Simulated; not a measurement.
## Single-point calculation of C10H22N2Sn

The run: single-point calculation of C10H22N2Sn (Sn(vinyl)2(NHiPr)2). Method and program: UHF/def2-SVPD.

The geometry comes from this level: r2SCAN-D4/def2-SVP. Figures and captions count atoms from 1; the log counts them from 0 in places.

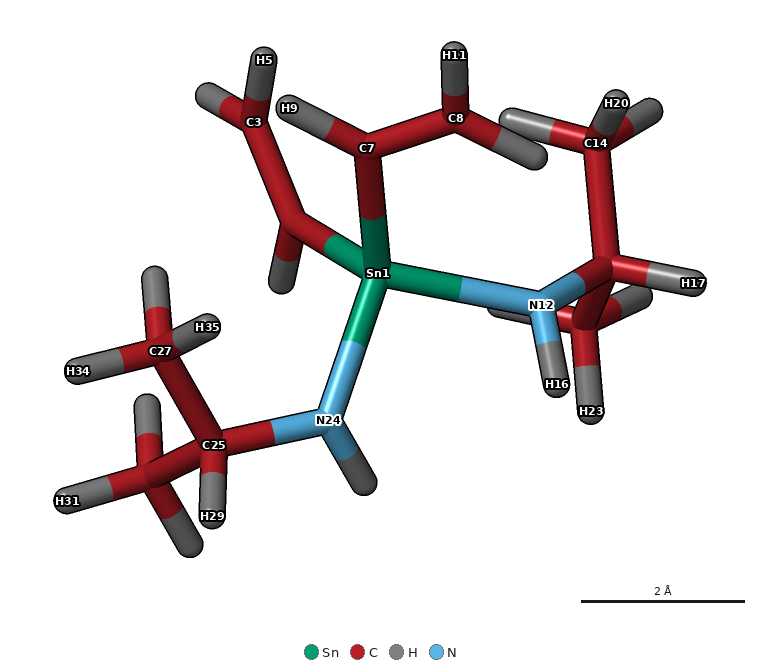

*The structure (stick view, seen at an oblique angle; atoms are numbered from 1 in the order of the input). Sticks mark near contacts.*

Bond lengths as drawn: C–C 1.34 to 1.53 Å, C–H 1.10 to 1.11 Å, C–N 1.46 Å, C–Sn 2.14 to 2.16 Å, H–N 1.02 Å and N–Sn 2.06 Å.

Input file
```yaml
crystal:
  periodic: [false, false, false]
  atoms:
    - {symbol: Sn, position_ang: [0.202288, 0.059197, -0.242967]}
    - {symbol: C, position_ang: [0.263959, -0.288043, 1.887508]}
    - {symbol: C, position_ang: [1.337333, 0.035992, 2.622763]}
    - {symbol: H, position_ang: [-0.590239, -0.777874, 2.376795]}
    - {symbol: H, position_ang: [2.216397, 0.527340, 2.184499]}
    - {symbol: H, position_ang: [1.390451, -0.164068, 3.701765]}
    - {symbol: C, position_ang: [2.121586, 0.739785, -0.904663]}
    - {symbol: C, position_ang: [2.196145, 1.795108, -1.726724]}
    - {symbol: H, position_ang: [3.042547, 0.231911, -0.587124]}
    - {symbol: H, position_ang: [1.289865, 2.315182, -2.063985]}
    - {symbol: H, position_ang: [3.156099, 2.176907, -2.099706]}
    - {symbol: N, position_ang: [-1.132870, 1.470897, -0.918613]}
    - {symbol: C, position_ang: [-1.727120, 2.490381, -0.059659]}
    - {symbol: C, position_ang: [-0.628895, 3.269069, 0.658522]}
    - {symbol: C, position_ang: [-2.753858, 1.938622, 0.936699]}
    - {symbol: H, position_ang: [-1.834329, 1.038654, -1.521050]}
    - {symbol: H, position_ang: [-2.257807, 3.204100, -0.724212]}
    - {symbol: H, position_ang: [-0.070467, 2.610119, 1.347232]}
    - {symbol: H, position_ang: [-1.050329, 4.089240, 1.260332]}
    - {symbol: H, position_ang: [0.085553, 3.692700, -0.063378]}
    - {symbol: H, position_ang: [-2.261755, 1.260269, 1.655611]}
    - {symbol: H, position_ang: [-3.245270, 2.743093, 1.510247]}
    - {symbol: H, position_ang: [-3.539249, 1.367757, 0.414100]}
    - {symbol: N, position_ang: [-0.453140, -1.553631, -1.347650]}
    - {symbol: C, position_ang: [0.125405, -2.886354, -1.205122]}
    - {symbol: C, position_ang: [-0.402183, -3.656139, 0.010525]}
    - {symbol: C, position_ang: [1.646897, -2.795402, -1.171792]}
    - {symbol: H, position_ang: [-1.473171, -1.606043, -1.333401]}
    - {symbol: H, position_ang: [-0.149070, -3.465802, -2.112691]}
    - {symbol: H, position_ang: [-0.110165, -3.145292, 0.944753]}
    - {symbol: H, position_ang: [-0.008372, -4.686309, 0.045304]}
    - {symbol: H, position_ang: [-1.502954, -3.718791, -0.010981]}
    - {symbol: H, position_ang: [1.986376, -2.294553, -0.245377]}
    - {symbol: H, position_ang: [2.105626, -3.795983, -1.185137]}
    - {symbol: H, position_ang: [2.024745, -2.222018, -2.032413]}
basis:
  gaussian: {orbitals: def2-SVPD}
magnetization: {spin_polarized: true, initial_magnetization: 0}
hamiltonian: {xc: {name: HF}}
scf: {omitted_lower_state_checks: [starts]}
output: {forces: true}
```

Machine: 4 threads of Arm Neoverse V2, 23 GiB of memory available, shared host.

Run as:
```bash
dft run in.yaml --threads 4 --pin off --events-out ev --progress --plain --max-ram 6963MiB
```

What the program printed
```
Functional definition: HF
  name "HF"
  cite "Fock, Z. Phys. 61, 126 (1930) doi:10.1007/BF01340294"
  parent pbe
  exchange = exact_x
  correlation = 0
these checks for a lower state are left out or cut short: starts
4574 factors; integrals over basis functions are off by at most 1.1e-3 eV
a decomposition lacks memory, so integrals are fitted
4557 factors; their error is unknown
mean field evaluation 1: about -19400.9201 eV, gradient 4.0e1 eV
mean field evaluation 2: about -19408.4776 eV, gradient 1.8e1 eV
mean field evaluation 4: about -19410.0751 eV, gradient 1.3e0 eV
mean field evaluation 8: about -19410.5098 eV, gradient 5.6e-1 eV
mean field evaluation 16: about -19410.5107 eV, gradient 2.4e-5 eV
mean field -19410.51070456 eV, -713.3231114757 hartree, gradient 9.1e-6 eV, S^2 0.000000; 0 other end points of the search recorded, 0 dependent functions left out
the calculation of the forces begins
reference -19410.51070456 eV, -713.3231114757 hartree; 59, 59 occupied and 389, 389 virtual orbitals, 4557 factors
Total energy: -19410.51070456 eV, -713.3231114757 hartree
Atom 0 at     0.202288     0.059197    -0.242967 Å, force    -0.119268     0.114267    -0.456329 eV/Å
Atom 1 at     0.263959    -0.288043     1.887508 Å, force     0.311569    -0.030429     0.424657 eV/Å
Atom 2 at     1.337333     0.035992     2.622763 Å, force    -0.328878    -0.099228    -0.134316 eV/Å
Atom 3 at    -0.590239    -0.777874     2.376795 Å, force     0.454289     0.243479    -0.130924 eV/Å
Atom 4 at     2.216397     0.527340     2.184499 Å, force    -0.419388    -0.250308     0.219057 eV/Å
Atom 5 at     1.390451    -0.164068     3.701765 Å, force    -0.035464     0.099073    -0.501651 eV/Å
Atom 6 at     2.121586     0.739785    -0.904663 Å, force     0.277535     0.390242    -0.287385 eV/Å
Atom 7 at     2.196145     1.795108    -1.726724 Å, force     0.058288    -0.279474     0.191153 eV/Å
Atom 8 at     3.042547     0.231911    -0.587124 Å, force    -0.360399     0.306892    -0.211092 eV/Å
Atom 9 at     1.289865     2.315182    -2.063985 Å, force     0.513944    -0.233841     0.138687 eV/Å
Atom 10 at     3.156099     2.176907    -2.099706 Å, force    -0.437030    -0.164853     0.157376 eV/Å
Atom 11 at    -1.132870     1.470897    -0.918613 Å, force    -0.571845    -0.647285    -0.011900 eV/Å
Atom 12 at    -1.727120     2.490381    -0.059659 Å, force    -0.261364     0.353058    -0.413597 eV/Å
Atom 13 at    -0.628895     3.269069     0.658522 Å, force     0.325773     0.180535     0.198924 eV/Å
Atom 14 at    -2.753858     1.938622     0.936699 Å, force    -0.208267    -0.227922     0.210784 eV/Å
Atom 15 at    -1.834329     1.038654    -1.521050 Å, force     0.593138     0.442714     0.466182 eV/Å
Atom 16 at    -2.257807     3.204100    -0.724212 Å, force     0.226294    -0.296725     0.318723 eV/Å
Atom 17 at    -0.070467     2.610119     1.347232 Å, force    -0.215185     0.345425    -0.245785 eV/Å
Atom 18 at    -1.050329     4.089240     1.260332 Å, force     0.141868    -0.278127    -0.218319 eV/Å
Atom 19 at     0.085553     3.692700    -0.063378 Å, force    -0.286807    -0.128654     0.284617 eV/Å
Atom 20 at    -2.261755     1.260269     1.655611 Å, force    -0.260938     0.274351    -0.231410 eV/Å
Atom 21 at    -3.245270     2.743093     1.510247 Å, force     0.204991    -0.275121    -0.225376 eV/Å
Atom 22 at    -3.539249     1.367757     0.414100 Å, force     0.266154     0.210028     0.182457 eV/Å
Atom 23 at    -0.453140    -1.553631    -1.347650 Å, force    -0.702323     0.025005     0.553492 eV/Å
Atom 24 at     0.125405    -2.886354    -1.205122 Å, force    -0.185047    -0.277631    -0.511526 eV/Å
Atom 25 at    -0.402183    -3.656139     0.010525 Å, force    -0.167689    -0.107826     0.330757 eV/Å
Atom 26 at     1.646897    -2.795402    -1.171792 Å, force     0.420089     0.046060     0.008936 eV/Å
Atom 27 at    -1.473171    -1.606043    -1.333401 Å, force     0.857417     0.018418    -0.109393 eV/Å
Atom 28 at    -0.149070    -3.465802    -2.112691 Å, force     0.131798     0.255005     0.416694 eV/Å
Atom 29 at    -0.110165    -3.145292     0.944753 Å, force    -0.129824    -0.263161    -0.329198 eV/Å
Atom 30 at    -0.008372    -4.686309     0.045304 Å, force    -0.120909     0.388084    -0.035293 eV/Å
Atom 31 at    -1.502954    -3.718791    -0.010981 Å, force     0.383956     0.012604     0.000562 eV/Å
Atom 32 at     1.986376    -2.294553    -0.245377 Å, force    -0.059795    -0.241974    -0.369482 eV/Å
Atom 33 at     2.105626    -3.795983    -1.185137 Å, force    -0.165119     0.350209     0.002141 eV/Å
Atom 34 at     2.024745    -2.222018    -2.032413 Å, force    -0.131566    -0.252890     0.317777 eV/Å
Dipole moment:    -0.068920    -0.111631     0.281928 e Å
Checks for a lower state left out: starts
```

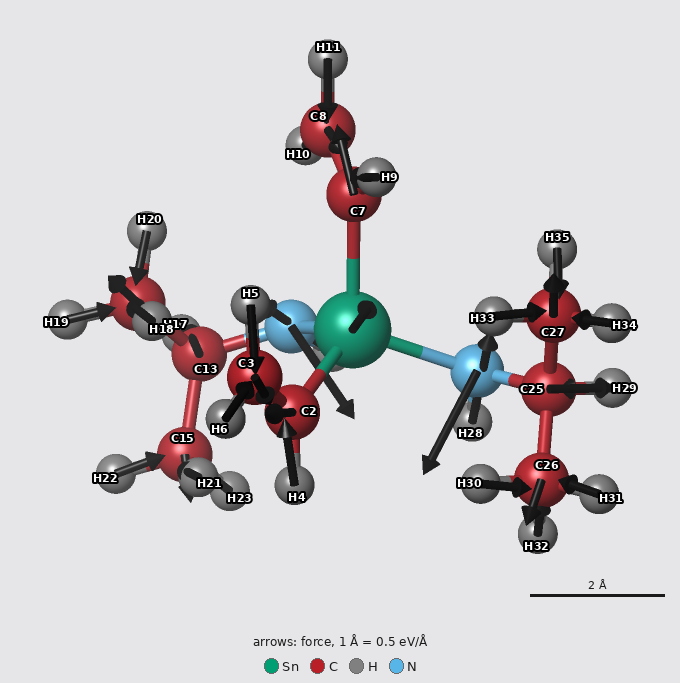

*Forces on the atoms as black arrows (ball-and-stick view, seen at a tilt; atoms are numbered from 1 in the order of the input).*

The largest act on N24 (0.89 eV/Å); H16 (0.87 eV/Å); H28 (0.86 eV/Å); N12 (0.86 eV/Å), among others. The geometry is not a stationary point of this energy.

Key numbers

- outcome: converged
- total energy: −19410.5107 eV
- SCF solution under orbital rotations: stable
- largest force (length of the vector): 0.895 eV/Å
- dipole moment: 1.49 D
- wall time: 4.9 min (CPU time 19 min)
- peak memory: 2.8 GiB
